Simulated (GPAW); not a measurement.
## BP: plasmons and their dispersion

Wanted: the plasmon energy of BP and how it moves with q.

Main program and level: GPAW 26.7.0; DFT, PBE, plane-wave PAW (GPAW data sets), scalar-relativistic, RPA, finite momentum transfer.

## Step 1: Set-up

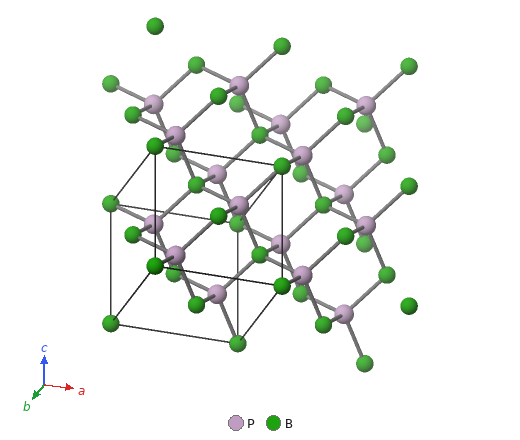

Start, viewed from a free direction; phosphorus pink, boron green. 2×1×2 cells are drawn. This picture shows the conventional cell, with its axes. Bonds to atoms that aren't drawn are left out. Some periodic images of atoms are drawn too.

## Step 2: Ground state

The self-consistent density comes first; it also tells whether there is a gap, which decides the occupations and the need for a Drude term.

This step: DFT, PBE, plane-wave PAW (GPAW data sets), scalar-relativistic, ground state (GPAW 26.7.0).

Input file gs.py:

```python
from ase import Atoms
from ase.dft.bandgap import bandgap
from gpaw import GPAW, PW, FermiDirac

atoms = Atoms(['P', 'B'],
              cell=[[0.00000000, 2.26900000, 2.26900000],
                    [2.26900000, 0.00000000, 2.26900000],
                    [2.26900000, 2.26900000, 0.00000000]],
              scaled_positions=[[0.75000000, 0.75000000, 0.75000000],
                                [0.00000000, 0.00000000, 0.00000000]],
              pbc=[True, True, True])
atoms.calc = GPAW(mode=PW(450), xc='PBE', kpts={'size': (8, 8, 8), 'gamma': True},
                  occupations=FermiDirac(0.05), maxiter=150, txt='gs.txt')
print('energy (eV)', atoms.get_potential_energy())
print('Fermi level (eV)', atoms.calc.get_fermi_level())
print('valence electrons', atoms.calc.get_number_of_electrons())
print('gap (eV)', bandgap(atoms.calc, output=None)[0])
print('direct gap (eV)', bandgap(atoms.calc, direct=True, output=None)[0])
atoms.calc.write('gs.gpw')
```

On the command line:

```console
$ OMP_NUM_THREADS=1 python gs.py
```

Numbers of over 12 decimals in the logs are rounded to 6 here.

The program printed:

```text
__  _  _
 | _ |_)|_||  |
 |__||  | ||/\| - 26.7.0

Versions:
  Python: 3.12.14
  ASE:    3.29.0
  Numpy:  2.5.5
  Scipy:  1.18.1
  Libxc:  7.0.0

Input parameters:
  mode=PW(ecut=450.000000),
  kpts=MonkhorstPack(size=(8, 8, 8), gamma=True),
  maxiter=150,
  occupations=Occupations(name='fermi-dirac', width=0.05, fixmagmom=False),
  xc=XC(name='PBE')

Diagonalizing LCAO Hamiltonian
Converting LCAO to pw mode

[...]
|          6 |        11.617 |     0.000 |
|          7 |        15.607 |     0.000 |

Gap: 1.276 eV
Transition (v -> c):
  (s=0, k=0, n=3, [0.00, 0.00, 0.00]) -> (s=0, k=12, n=4, [0.38, 0.38, 0.00])
Direct/indirect transitions are different
Direct gap: 3.405 eV
Transition at: (s=0, k=0, n=3, [0.00, 0.00, 0.00])

--- standard output ---
energy (eV) -12.875526
Fermi level (eV) 8.828546
valence electrons 8.0
gap (eV) 1.275604
direct gap (eV) 3.405372
[key lines of the parts left out:]
Converged in 8 steps
Free energy:     -12.875526
dipole moment: (-3.336187, -3.336187, -3.336187)  # |e|*Ang
```

Elapsed: 2.8 s, on 1 thread of Arm Neoverse V2, shared host; peak memory 0.12 GiB.

Read-outs, printed or worked out from the files:

| Item | Value |
| --- | --- |
| energy | -12.88 eV |
| Fermi energy | 8.829 eV |
| gap on the k-mesh | 1.276 eV |
| direct gap on the mesh | 3.405 eV |
| electrons | 8 |

There is a gap, 1.28 eV on this mesh (points off the mesh can give less).

## Step 3: Bands for the response

At the fixed density, many empty bands are solved on the mesh of the response, since the spectrum sums over them.

This step: DFT, PBE, plane-wave PAW (GPAW data sets), scalar-relativistic, bands at fixed density (GPAW 26.7.0).

Input file nscf.py:

```python
from ase.dft.bandgap import bandgap
from gpaw import GPAW, FermiDirac

calc = GPAW('gs.gpw').fixed_density(kpts={'size': (16, 16, 16), 'gamma': True}, nbands=25, convergence={'bands': 19},
                                    occupations=FermiDirac(0.001), txt='nscf.txt')
print('gap (eV)', bandgap(calc, output=None)[0])
print('direct gap (eV)', bandgap(calc, direct=True, output=None)[0])
print('top band over the Fermi level (eV)', min(calc.get_eigenvalues(kpt=k)[18] for k in range(len(calc.get_ibz_k_points()))) - calc.get_fermi_level())
calc.write('full.gpw', mode='all')
```

On the command line:

```console
$ OMP_NUM_THREADS=1 python nscf.py
```

The program printed:

```text
Diagonalizing LCAO Hamiltonian
Converting LCAO to pw mode
convergence criteria:
- Maximum integral of absolute [eigenst]ate change: 4e-08 eV^2 / valence electron
maximum number of iterations: 150

SCF iterations
|iter     |      energy | eigst |  dens |
|iter:   1||             | +3.10 |       |
|iter:   2||             | +1.33 |       |
|iter:   3||             | -0.94 |       |
|iter:   4||             | -2.59 |       |
|iter:   5||             | -4.47 |       |
|iter:   6||             | -5.98 |       |
|iter:   7||             | -7.26 |       |
|iter:   8||             | -8.22c|       |
SCF steps: 8
  __  _  _
 | _ |_)|_||  |
 |__||  | ||/\| - 26.7.0

Versions:
  Python: 3.12.14
  ASE:    3.29.0
  Numpy:  2.5.5
  Scipy:  1.18.1
  Libxc:  7.0.0

Input parameters:
  mode=PW(ecut=450.000000),
  convergence={'bands': 19},
  gpts=array([16, 16, 16]),
  kpts=MonkhorstPack(size=(16, 16, 16), gamma=True),
  maxiter=150,
  nbands=25,
  occupations=Occupations(name='fermi-dirac', width=0.001, fixmagmom=False),
  parallel={},
  xc=XC(name='PBE')

--- standard output ---
gap (eV) 1.253291
direct gap (eV) 3.405372
top band over the Fermi level (eV) 28.834340
```

Run time: 20 s. Hardware: 1 thread; peak memory 0.17 GiB.

Numbers from this step:

| Item | Value |
| --- | --- |
| gap on the k-mesh | 1.253 eV |

## Step 4: Loss at finite momentum

The inverse dielectric function at finite momentum is what electrons and inelastic X-rays measure.

This step: DFT, PBE, plane-wave PAW (GPAW data sets), scalar-relativistic, RPA, finite momentum transfer (GPAW 26.7.0).

Input file eels.py:

```python
import numpy as np
from gpaw.response.df import DielectricFunction

df = DielectricFunction('full.gpw', frequencies={'type': 'nonlinear', 'domega0': 0.03, 'omega2': 8},
                        ecut=30,
                        eta=0.1,
                        nbands=19,
                        txt='df.txt')
for i, q_c in enumerate([[0.0625000000, 0.0000000000, 0.0000000000], [0.1875000000, 0.0000000000, 0.0000000000], [0.3125000000, 0.0000000000, 0.0000000000], [0.5000000000, 0.0000000000, 0.0000000000], [0.7500000000, 0.0000000000, 0.0000000000], [1.0000000000, 0.0000000000, 0.0000000000]]):
    df.get_eels_spectrum(xc='RPA', q_c=np.array(q_c), filename=f'eels_{i}.csv')
```

On the command line:

```console
$ OMP_NUM_THREADS=1 python eels.py
```

The program printed:

```text
Using integrator: PointIntegrator
NonLinearFrequencyDescriptor(from 0.000 to 52.646 eV, 472 points)
Nonperiodic BCs:  [False False False]
Using integrator: PointIntegrator
NonLinearFrequencyDescriptor(from 0.000 to 52.646 eV, 472 points)
Nonperiodic BCs:  [False False False]

Calculating chi0 body with:
    Ground state adapter containing:
    Number of spins: 1
    Number of kpoints: 4096
    Number of irreducible kpoints: 145
    Number of completely occupied states: 4
    Number of partially occupied states: 4

    Linear response parametrization:
    q_c: [0.0625, 0.0, 0.0]
    Number of frequency points: 472
    Planewave cutoff: 30.0
    Number of bands: 19
    Number of planewaves: 12
    Broadening (eta): 0.1

Integrating chi0 body.

Symmetries of q_c:
    Direct symmetries (Uq -> q): 6
    Indirect symmetries (TUq -> q): 0
In total 6 allowed symmetries.

816 groups of equivalent kpoints. 80.078125% reduction.

Integral kind: spectral function
```

Elapsed: 22 s, on 1 thread; peak memory 0.2 GiB.

Read-outs, printed or worked out from the files:

- centre of weight of the strongest loss peak in the window: 23.26 eV

The loss function −Im 1/ε(q,E) has structure finer than the step of the table below, so its rows give means over 2 eV, whole bins alone (the curve runs from 0 to 28.7 eV). Peaks (eV: height): q = 0.15 Å⁻¹ 23.7: 5.36; q = 0.45 Å⁻¹ 23.3: 5.94; q = 0.75 Å⁻¹ 23.9: 4.82; q = 1.20 Å⁻¹ 25.1: 2.26; q = 1.80 Å⁻¹ 27.8: 0.986.

The momentum lies along (-0.58, 0.58, 0.58); shown as far as the bands summed reach, 29 eV. Loss function −Im 1/ε(q,E) against energy loss; means over each step:

| energy loss (eV) | q = 0.15 Å⁻¹ | q = 0.45 Å⁻¹ | q = 0.75 Å⁻¹ | q = 1.20 Å⁻¹ | q = 1.80 Å⁻¹ |
| --- | --- | --- | --- | --- | --- |
| 2 | 0.00136 | 0.00175 | 0.00159 | 9.2e-4 | 7.0e-4 |
| 4 | 0.0155 | 0.0148 | 0.0120 | 0.0111 | 0.00645 |
| 6 | 0.0372 | 0.0311 | 0.0330 | 0.0335 | 0.0335 |
| 8 | 0.0862 | 0.0646 | 0.0500 | 0.0513 | 0.0674 |
| 10 | 0.139 | 0.123 | 0.0969 | 0.0917 | 0.117 |
| 12 | 0.223 | 0.215 | 0.186 | 0.147 | 0.156 |
| 14 | 0.356 | 0.311 | 0.302 | 0.218 | 0.192 |
| 16 | 0.578 | 0.496 | 0.446 | 0.389 | 0.258 |
| 18 | 1.21 | 0.889 | 0.656 | 0.489 | 0.404 |
| 20 | 2.33 | 1.73 | 1.05 | 0.697 | 0.506 |
| 22 | 3.19 | 3.27 | 2.18 | 1.12 | 0.551 |
| 24 | 3.91 | 4.13 | 4.02 | 1.99 | 0.627 |
| 26 | 1.01 | 1.30 | 2.04 | 2.07 | 0.723 |

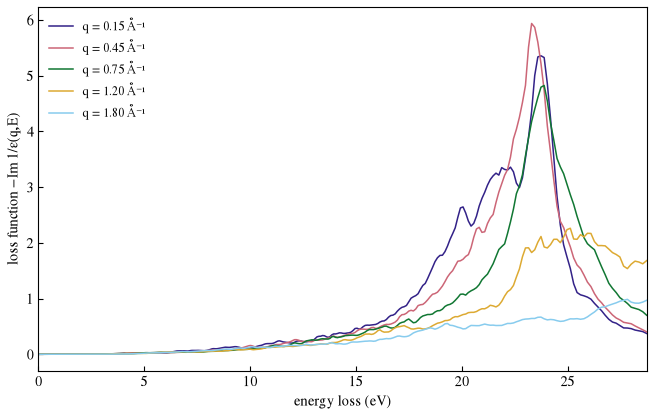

Loss function −Im 1/ε(q,E) against energy loss.

## Step 5: Outcome

```yaml
centre_of_weight_of_the_strongest_loss_peak_in_the_window: 23.3 eV
```

What this shows: At q = 0.15 Å⁻¹ the loss function has distinct maxima near 20.0 eV, 22.3 eV and 23.7 eV. Loss at finite momentum: the centre of weight of the main loss peak, taken over the points above half height, moves from 23.3 eV at q = 0.15 Å⁻¹ to 23.8 eV at 0.75 Å⁻¹. Heights and fine structure depend on the k-mesh and the broadening typed. The window ends at 29 eV, and stronger loss can lie above it. Excitons are missing, and the PBE gap sets the onset of loss too low as a rule. Besides steps told in other documents, this task had 1 run with a known fault of program or setting; those not told in a step above aren't shown.

[Machine, clock and banner lines and Python warnings are left out of the logs.]

[Logs are printed without paths, hosts, clocks, repeated set-up lines and the standing remarks that a program may print on its own settings, such as how far it seeks lower states.]

[Hosts, paths, dates, database ids (printed as entryN), source tags and the programs' standing remarks are cut or masked in the printed files.]
